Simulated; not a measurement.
## SiNH$_{9}$O$_{2}$: nudged elastic band

System: SiNH$_{9}$O$_{2}$.
Method: RKS PBE0-D4/def2-SVP.

Figures and captions count atoms from 1; the log counts them from 0 in places.

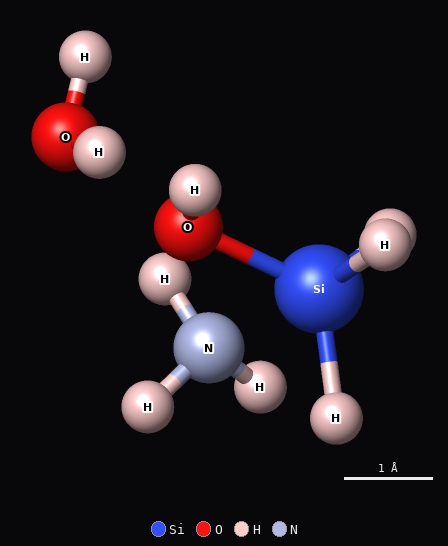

Fig. 1: The starting structure (ball-and-stick view, seen at a tilt). Bond lengths as drawn: H–N 1.01 to 1.02 Å, H–O 0.96 to 0.98 Å, H–Si 1.49 to 1.52 Å and O–Si 1.70 Å.

Input file:
```yaml
crystal:
  periodic: [false, false, false]
  atoms:
    - {symbol: Si, position_ang: [-1.094274, -0.083711, -0.906598]}
    - {symbol: O, position_ang: [-0.976919, -0.422749, 0.750701]}
    - {symbol: H, position_ang: [-0.136323, -0.738268, -1.841856]}
    - {symbol: H, position_ang: [-1.589197, 1.246336, -1.363635]}
    - {symbol: H, position_ang: [-2.336940, -0.926745, -1.146933]}
    - {symbol: H, position_ang: [1.381612, 0.557270, 0.136278]}
    - {symbol: N, position_ang: [0.695176, 1.115225, -0.375954]}
    - {symbol: H, position_ang: [0.657547, -0.791362, 1.507508]}
    - {symbol: O, position_ang: [1.621020, -0.740430, 1.648746]}
    - {symbol: H, position_ang: [-1.728554, -0.957234, 1.017730]}
    - {symbol: H, position_ang: [0.440382, 1.898879, 0.214948]}
    - {symbol: H, position_ang: [1.119381, 1.482041, -1.219348]}
    - {symbol: H, position_ang: [1.947087, -1.639252, 1.578313]}
basis:
  gaussian: {orbitals: def2-SVP}
hamiltonian: {xc: pbe0, dispersion: d4}
neb:
  images: 5
  climbing: true
  max_iterations: 40
  initial_path: idpp
  final_atoms:
    - {symbol: Si, position_ang: [-0.643505, 0.405779, -1.861493]}
    - {symbol: O, position_ang: [-0.802439, -0.834863, 1.993557]}
    - {symbol: H, position_ang: [-0.484064, -1.069643, -1.913878]}
    - {symbol: H, position_ang: [0.260192, 1.048497, -2.850982]}
    - {symbol: H, position_ang: [-2.047935, 0.735262, -2.236907]}
    - {symbol: H, position_ang: [1.342213, -0.044372, 0.438903]}
    - {symbol: N, position_ang: [-0.152813, 0.939156, -0.286332]}
    - {symbol: H, position_ang: [0.154874, -0.971876, 1.867649]}
    - {symbol: O, position_ang: [1.795538, -0.653081, 1.059431]}
    - {symbol: H, position_ang: [-0.933459, -0.729017, 2.937161]}
    - {symbol: H, position_ang: [-0.676777, 0.563178, 0.504352]}
    - {symbol: H, position_ang: [-0.026851, 1.934724, -0.168440]}
    - {symbol: H, position_ang: [2.215026, -1.323743, 0.516880]}
```

Command:
```bash
dft run in.yaml --threads 8 --pin off --events-out ev --progress --plain --max-ram 19148MiB
```

What the program printed:
```
Functional definition: PBE0
  name "PBE0"
  cite "Adamo & Barone, J. Chem. Phys. 110, 6158 (1999) doi:10.1063/1.478522"
  cite "Perdew, Burke & Ernzerhof, Phys. Rev. Lett. 77, 3865 (1996) doi:10.1103/PhysRevLett.77.3865"
  parent pbe
  parameter a = 0.25
  parameter kappa = 0.804
  parameter beta = 0.06672455060314922
  exchange = (1 - a)*pbe_x(kappa = kappa, mu = beta*pi^2/3) + a*exact_x
  correlation = pbe_c(beta = beta)
1101 factors; integrals over basis functions are off by at most 5.4e-4 eV
mean field evaluation 1: about -13584.2029 eV, gradient 7.1e1 eV
mean field evaluation 2: about -13576.3981 eV, gradient 9.5e1 eV
mean field evaluation 4: about -13592.9756 eV, gradient 4.0e0 eV
mean field evaluation 8: about -13593.0184 eV, gradient 6.6e-2 eV
mean field -13593.01843199 eV, -499.5342136966 hartree, gradient 3.0e-5 eV, S^2 0.000000; 0 other end points of the search recorded, 0 dependent functions left out
the calculation of the forces begins
reference -13593.01846053 eV, -499.5342147455 hartree; 23, 23 occupied and 82, 82 virtual orbitals, 1101 factors
1104 factors; integrals over basis functions are off by at most 1.3e-3 eV
mean field evaluation 16: about -13583.2465 eV, gradient 7.3e1 eV
mean field -13592.71830340 eV, -499.5231841745 hartree, gradient 3.0e-5 eV, S^2 0.000000; 0 other end points of the search recorded, 0 dependent functions left out
[... from here on the field's lines of each further geometry are left out, up to the last ...]
WARN: NEB end point (image 0): max|allowed force component| = 5.208e-1 eV/Å (the criterion of neb.relax_end_points is 1.000e-2). That is over neb.f_tol: it is no minimum, so the barrier can be far off. Relax it first
WARN: NEB end point (image 6): max|allowed force component| = 3.236e-1 eV/Å (the criterion of neb.relax_end_points is 1.000e-2). That is over neb.f_tol: it is no minimum, so the barrier can be far off. Relax it first
NEB iter   1: max|band force component| = 3.798e0 eV/Å  barrier→ = 3.9627 eV  barrier← = 3.6420 eV  Δτ_max = 0.2000 Å  (175 SCF iters)
NEB iter   2: max|band force component| = 2.605e0 eV/Å  barrier→ = 2.0987 eV  barrier← = 1.7780 eV  Δτ_max = 0.2000 Å  (143 SCF iters)
NEB iter   3: max|band force component| = 3.521e0 eV/Å  barrier→ = 1.5879 eV  barrier← = 1.2672 eV  Δτ_max = 0.1009 Å  (139 SCF iters)
NEB iter   4: max|band force component| = 1.284e0 eV/Å  barrier→ = 1.1941 eV  barrier← = 0.8734 eV  Δτ_max = 0.2000 Å  (134 SCF iters)
NEB iter   5: max|band force component| = 1.199e0 eV/Å  barrier→ = 0.7533 eV  barrier← = 0.4326 eV  Δτ_max = 0.1999 Å  (132 SCF iters)
NEB iter   6: max|band force component| = 8.680e-1 eV/Å  barrier→ = 0.6235 eV  barrier← = 0.3028 eV  Δτ_max = 0.1979 Å  (124 SCF iters)
NEB iter   7: max|band force component| = 5.160e-1 eV/Å  barrier→ = 0.5704 eV  barrier← = 0.2497 eV  Δτ_max = 0.1969 Å  (126 SCF iters)
NEB iter   8: max|band force component| = 6.047e-1 eV/Å  barrier→ = 0.5215 eV  barrier← = 0.2008 eV  Δτ_max = 0.0995 Å  (131 SCF iters)
NEB iter   9: max|band force component| = 2.962e-1 eV/Å  barrier→ = 0.5080 eV  barrier← = 0.1873 eV  CI = image 2  Δτ_max = 0.1799 Å  (130 SCF iters)
NEB iter  10: max|band force component| = 9.573e-1 eV/Å  barrier→ = 0.7319 eV  barrier← = 0.4112 eV  CI = image 2  Δτ_max = 0.0915 Å  (129 SCF iters)
NEB iter  11: max|band force component| = 7.776e-1 eV/Å  barrier→ = 0.7788 eV  barrier← = 0.4581 eV  CI = image 2  Δτ_max = 0.1818 Å  (122 SCF iters)
NEB iter  12: max|band force component| = 7.366e-1 eV/Å  barrier→ = 0.8588 eV  barrier← = 0.5381 eV  CI = image 2  Δτ_max = 0.1833 Å  (128 SCF iters)
NEB iter  13: max|band force component| = 9.526e-1 eV/Å  barrier→ = 1.0045 eV  barrier← = 0.6838 eV  CI = image 2  Δτ_max = 0.0898 Å  (124 SCF iters)
NEB iter  14: max|band force component| = 5.002e-1 eV/Å  barrier→ = 1.0118 eV  barrier← = 0.6911 eV  CI = image 2  Δτ_max = 0.1143 Å  (125 SCF iters)
NEB iter  15: max|band force component| = 2.971e-1 eV/Å  barrier→ = 0.9439 eV  barrier← = 0.6232 eV  CI = image 2  Δτ_max = 0.1700 Å  (121 SCF iters)
NEB iter  16: max|band force component| = 1.001e-1 eV/Å  barrier→ = 0.9166 eV  barrier← = 0.5959 eV  CI = image 2  Δτ_max = 0.0596 Å  (116 SCF iters)
NEB iter  17: max|band force component| = 1.104e-1 eV/Å  barrier→ = 0.9097 eV  barrier← = 0.5890 eV  CI = image 2  Δτ_max = 0.0296 Å  (114 SCF iters)
NEB iter  18: max|band force component| = 1.045e-1 eV/Å  barrier→ = 0.9068 eV  barrier← = 0.5861 eV  CI = image 2  Δτ_max = 0.0266 Å  (117 SCF iters)
NEB iter  19: max|band force component| = 7.704e-2 eV/Å  barrier→ = 0.9042 eV  barrier← = 0.5836 eV  CI = image 2  Δτ_max = 0.0291 Å  (116 SCF iters)
NEB iter  20: max|band force component| = 6.446e-2 eV/Å  barrier→ = 0.9025 eV  barrier← = 0.5818 eV  CI = image 2  Δτ_max = 0.0119 Å  (117 SCF iters)
the calculation of the forces begins
reference -13592.71723526 eV, -499.5231449212 hartree; 23, 23 occupied and 82, 82 virtual orbitals, 1106 factors
these checks for a lower state are left out or cut short: stability, starts, cluster_reference, orbital_swaps, neighbouring_geometries, increment
1106 factors; integrals over basis functions are off by at most 1.2e-3 eV
mean field -13592.72702987 eV, -499.5235048663 hartree, gradient 1.4e-6 eV, S^2 0.000000; 0 other end points of the search recorded, 0 dependent functions left out
the calculation of the forces begins
reference -13592.72705728 eV, -499.5235058736 hartree; 23, 23 occupied and 82, 82 virtual orbitals, 1106 factors
NEB iter  21: max|band force component| = 3.665e-2 eV/Å  barrier→ = 0.9020 eV  barrier← = 0.5813 eV  CI = image 2  CI's point: of a kind that is not told: the force calls were inconclusive, a negative curvature could not be distinguished from the path's own, the only one lies far off the path, or fixed occupations may fill a level only in part  Δτ_max = 0.0000 Å  (979 SCF iters)
```

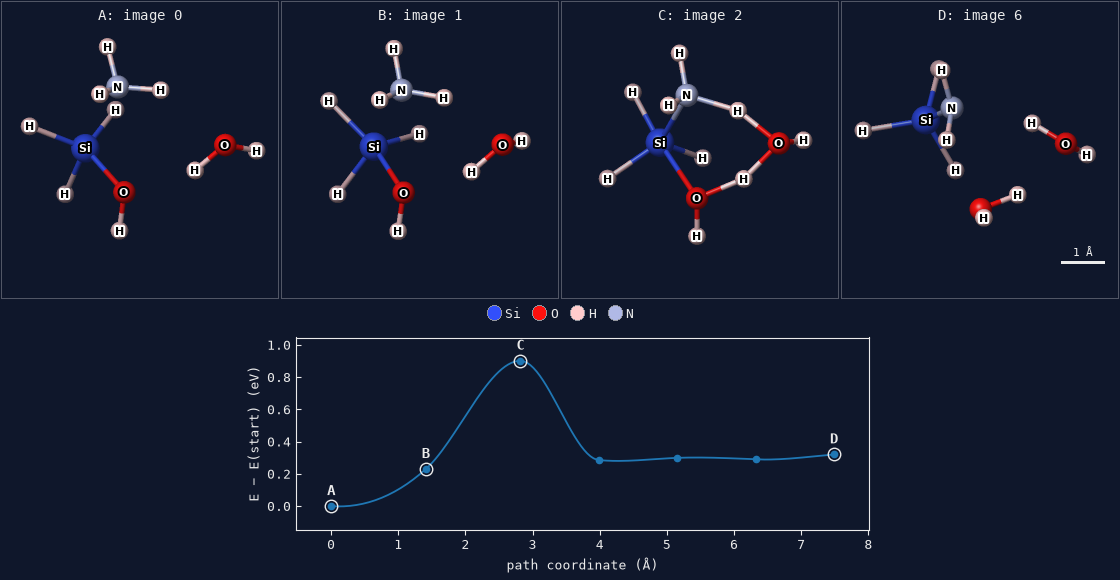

Fig. 2: Images of the last band (counted from 0; ball-and-stick, seen at a tilt) above the energy along the path; the line is a cubic interpolation that uses the forces. The highest image is number 2, 0.902 eV above the start and 0.581 eV above the end (the climbing image); the end lies 0.321 eV above the start. The path is 7.49 Å long. The band converged in 21 iterations. The end points carry forces over 0.1 eV/Å, so they aren't fully relaxed minima and the barriers are approximate.

```
WARN: NEB end point (image 6): the path dips 0.034600 eV below it before the top, so the barrier from the dip is that much higher. The path crosses a lower well, or the end point is a saddle point, which neb.relax_end_points tests for
Total energy: -13592.29025342 eV, -499.5074536280 hartree
Atom 0 at    -0.861608    -0.031590    -0.903442 Å, force     0.016291    -0.001669     0.036104 eV/Å
Atom 1 at    -0.748956    -0.692754     0.959437 Å, force    -0.013678    -0.008193    -0.016282 eV/Å
Atom 2 at    -0.266802    -1.338850    -1.347583 Å, force    -0.001581    -0.010861    -0.006408 eV/Å
Atom 3 at    -0.812775     0.675275    -2.264932 Å, force    -0.007881     0.012274     0.001675 eV/Å
Atom 4 at    -2.343789     0.042443    -0.682924 Å, force     0.019515     0.011001    -0.010842 eV/Å
Atom 5 at     1.184872     0.449712     0.459320 Å, force     0.021469    -0.010171     0.030100 eV/Å
Atom 6 at     0.352059     1.180880    -0.151553 Å, force    -0.035421    -0.011231    -0.028664 eV/Å
Atom 7 at     0.439975    -0.765871     1.213624 Å, force     0.019777    -0.011107     0.002624 eV/Å
Atom 8 at     1.593857    -0.459771     1.196502 Å, force     0.002357     0.023205    -0.012777 eV/Å
Atom 9 at    -1.245205    -1.507315     1.087854 Å, force    -0.004191     0.008049     0.006805 eV/Å
Atom 10 at    -0.085127     1.711813     0.603539 Å, force    -0.004450     0.001005    -0.001535 eV/Å
Atom 11 at     0.718844     1.840533    -0.835228 Å, force    -0.000093     0.004307    -0.001796 eV/Å
Atom 12 at     2.074654    -1.104506     0.665285 Å, force    -0.012113    -0.006608     0.000994 eV/Å
Dipole moment:     0.235905     0.052066     0.115949 e Å
```

The last band as extended XYZ (Å, eV, eV/Å):
```
13
Properties=species:S:1:pos:R:3:forces:R:3 image=0 energy=-13593.19218
Si   -1.0943   -0.0837   -0.9066    0.0519   0.1248  -0.3715
O    -0.9769   -0.4227    0.7507    0.2259  -0.0395   0.5208
H    -0.1363   -0.7383   -1.8419    0.0804  -0.0788  -0.1122
H    -1.5892    1.2463   -1.3636   -0.0586   0.1252  -0.0581
H    -2.3369   -0.9267   -1.1469   -0.1411  -0.0963  -0.0295
H     1.3816    0.5573    0.1363    0.1596  -0.2164   0.2433
N     0.6952    1.1152   -0.3760   -0.2240  -0.1567  -0.1121
H     0.6575   -0.7914    1.5075   -0.1147  -0.0275  -0.0193
O     1.6210   -0.7404    1.6487    0.0954   0.3098   0.0071
H    -1.7286   -0.9572    1.0177   -0.1312  -0.0990   0.0489
H     0.4404    1.8989    0.2149   -0.0328   0.1965   0.1653
H     1.1194    1.4820   -1.2193    0.1334   0.1198  -0.1984
H     1.9471   -1.6393    1.5783   -0.0442  -0.1620  -0.0842
13
Properties=species:S:1:pos:R:3:forces:R:3 image=1 energy=-13592.96227
Si   -0.9753   -0.1116   -0.8536   -0.0394  -0.0390   0.0215
O    -0.9302   -0.4214    0.8727   -0.0413   0.0593  -0.0294
H    -0.0941   -1.1350   -1.5039    0.0746   0.0755  -0.0638
H    -1.1591    0.9874   -1.8828   -0.1291   0.1071   0.1329
H    -2.4068   -0.6233   -0.9532   -0.0254  -0.2434  -0.0824
H     1.2526    0.6176    0.3374    0.0135   0.0710  -0.0400
N     0.5534    1.1621   -0.2097    0.0435   0.0005  -0.0054
H     0.6697   -0.7909    1.3908    0.0930  -0.0156   0.0468
O     1.6560   -0.7243    1.4050    0.0324  -0.0644   0.0581
H    -1.6302   -1.0441    1.0986   -0.0900   0.1150  -0.0096
H     0.1311    1.8243    0.4429    0.0375   0.0309  -0.0353
H     0.9861    1.6910   -0.9640    0.0495  -0.0235  -0.0240
H     1.9469   -1.4319    0.8199   -0.0187  -0.0734   0.0305
13
Properties=species:S:1:pos:R:3:forces:R:3 image=2 energy=-13592.29023
Si   -0.8616   -0.0316   -0.9034    0.0163  -0.0017   0.0361
O    -0.7490   -0.6928    0.9594   -0.0137  -0.0082  -0.0163
H    -0.2668   -1.3389   -1.3476   -0.0016  -0.0109  -0.0064
H    -0.8128    0.6753   -2.2649   -0.0079   0.0123   0.0017
H    -2.3438    0.0424   -0.6829    0.0195   0.0110  -0.0108
H     1.1849    0.4497    0.4593    0.0215  -0.0102   0.0301
N     0.3521    1.1809   -0.1516   -0.0354  -0.0112  -0.0287
H     0.4400   -0.7659    1.2136    0.0198  -0.0111   0.0026
O     1.5939   -0.4598    1.1965    0.0024   0.0232  -0.0128
H    -1.2452   -1.5073    1.0879   -0.0042   0.0080   0.0068
H    -0.0851    1.7118    0.6035   -0.0044   0.0010  -0.0015
H     0.7188    1.8405   -0.8352   -0.0001   0.0043  -0.0018
H     2.0747   -1.1045    0.6653   -0.0121  -0.0066   0.0010
13
Properties=species:S:1:pos:R:3:forces:R:3 image=3 energy=-13592.90609
Si   -0.8279    0.1058   -1.1712    0.0005   0.0121  -0.0204
O    -0.7716   -0.7280    1.3752   -0.0048   0.0072   0.0135
H    -0.1920   -1.2450   -1.2251   -0.0004   0.0032   0.0099
H    -0.7459    0.6374   -2.5748    0.0054  -0.0004  -0.0133
H    -2.2758   -0.0011   -0.8335    0.0045   0.0026  -0.0082
H     1.4919    0.2869    0.4869    0.0137  -0.0082   0.0035
N     0.1043    1.2772   -0.2355   -0.0048   0.0000   0.0019
H     0.2075   -0.8321    1.4097   -0.0138  -0.0079   0.0114
O     1.8801   -0.4482    1.0209    0.0096  -0.0038  -0.0111
H    -1.1268   -1.6214    1.4046    0.0045  -0.0030   0.0152
H    -0.2846    1.4531    0.6888   -0.0048  -0.0088   0.0021
H     0.2858    2.1580   -0.7083   -0.0150   0.0097   0.0013
H     2.2551   -1.0425    0.3621    0.0054  -0.0026  -0.0059
13
Properties=species:S:1:pos:R:3:forces:R:3 image=4 energy=-13592.89247
Si   -0.8039    0.1159   -1.3727    0.0017   0.0008   0.0037
O    -0.6378   -0.7718    1.5784    0.0010  -0.0014  -0.0008
H    -0.0667   -1.1821   -1.3727    0.0001  -0.0012   0.0025
H    -0.6111    0.7482   -2.7163   -0.0026  -0.0024   0.0015
H    -2.2611   -0.1540   -1.1872   -0.0002  -0.0013   0.0056
H     1.4662    0.3538    0.3837   -0.0006  -0.0004   0.0013
N    -0.0985    1.2282   -0.2108   -0.0017   0.0008   0.0001
H     0.3371   -0.8413    1.4839   -0.0003   0.0035  -0.0024
O     1.9462   -0.3722    0.8457    0.0009   0.0008   0.0010
H    -0.8943   -1.4749    2.1807   -0.0049  -0.0056  -0.0091
H    -0.4878    1.0938    0.7246    0.0028   0.0051   0.0006
H    -0.1132    2.2108   -0.4678    0.0030   0.0004  -0.0048
H     2.2249   -0.9545    0.1307    0.0008   0.0009   0.0007
13
Properties=species:S:1:pos:R:3:forces:R:3 image=5 energy=-13592.90164
Si   -0.8230    0.1252   -1.5590   -0.0015   0.0019  -0.0032
O    -0.4901   -0.9542    1.7545    0.0029  -0.0011   0.0060
H    -0.0441   -1.1493   -1.5686   -0.0056  -0.0009  -0.0049
H    -0.5078    0.9001   -2.7975    0.0034   0.0023  -0.0011
H    -2.2793   -0.2198   -1.5760   -0.0022   0.0059  -0.0077
H     1.3855    0.4105    0.3380   -0.0011  -0.0024  -0.0005
N    -0.2965    1.0817   -0.1910   -0.0024  -0.0036  -0.0022
H     0.4687   -0.8991    1.5471    0.0021   0.0008   0.0037
O     1.9562   -0.2534    0.7895    0.0010   0.0014   0.0002
H    -0.5301   -0.9761    2.7152    0.0028   0.0037   0.0067
H    -0.6094    0.6770    0.7019   -0.0014  -0.0060  -0.0015
H    -0.4956    2.0775   -0.2285   -0.0015  -0.0035   0.0022
H     2.2655   -0.8202    0.0744    0.0036   0.0015   0.0023
13
Properties=species:S:1:pos:R:3:forces:R:3 image=6 energy=-13592.87149
Si   -0.8424    0.0850   -1.8240   -0.0277  -0.0877  -0.0883
O    -0.3725   -0.9558    2.0647   -0.2027  -0.0667  -0.2796
H    -0.2100   -1.2583   -1.8477    0.0511  -0.1433  -0.0278
H    -0.2561    0.9400   -2.8889    0.0569   0.0771  -0.1197
H    -2.2955   -0.0801   -2.1125   -0.1506  -0.0254  -0.0567
H     1.3042    0.4170    0.3484   -0.0567   0.0227  -0.0721
N    -0.4685    0.8232   -0.3003    0.2459   0.0164   0.0422
H     0.5682   -0.7787    1.8782    0.1524   0.0639  -0.0262
O     1.9658    0.0196    0.9530   -0.0860   0.0784   0.2901
H    -0.4790   -0.8541    3.0118    0.0756   0.0843   0.1343
H    -0.7955    0.3346    0.5337   -0.0135  -0.2104   0.3236
H    -0.6706    1.8097   -0.2177   -0.0509   0.2813   0.0382
H     2.5519   -0.5022    0.4014    0.0063  -0.0906  -0.1581
```

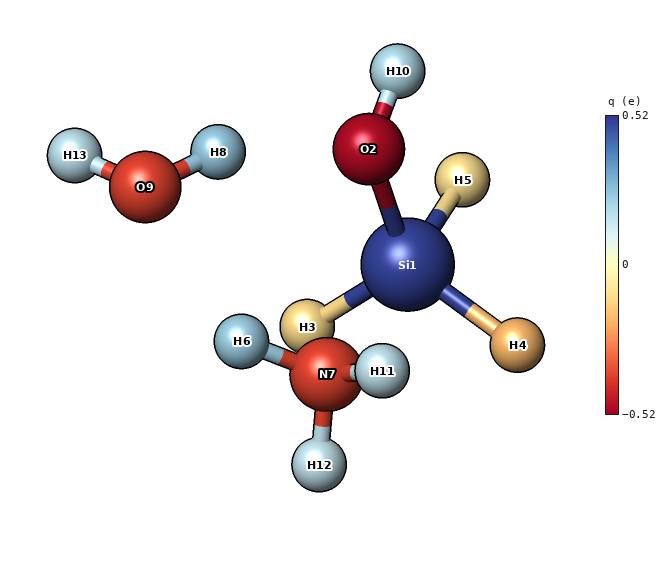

Fig. 3: Mulliken charges, as the colour of each atom (ball-and-stick view, seen at a tilt; atoms are numbered from 1 in the order of the input; Mulliken charges depend strongly on the basis). By element: Si +0.49, O −0.49 to −0.38, H −0.18 to +0.24 and N −0.38 e.

Summary:

```csv
quantity,value
outcome,converged
"barrier, forward",0.902 eV
"barrier, backward",0.581 eV
dipole moment (one image of the band),1.29 D
hardware,"8 threads of Arm Neoverse V2, 23 GiB of memory available, shared host"
wall time,82 s (CPU time 9.3 min)
peak memory,0.57 GiB
```
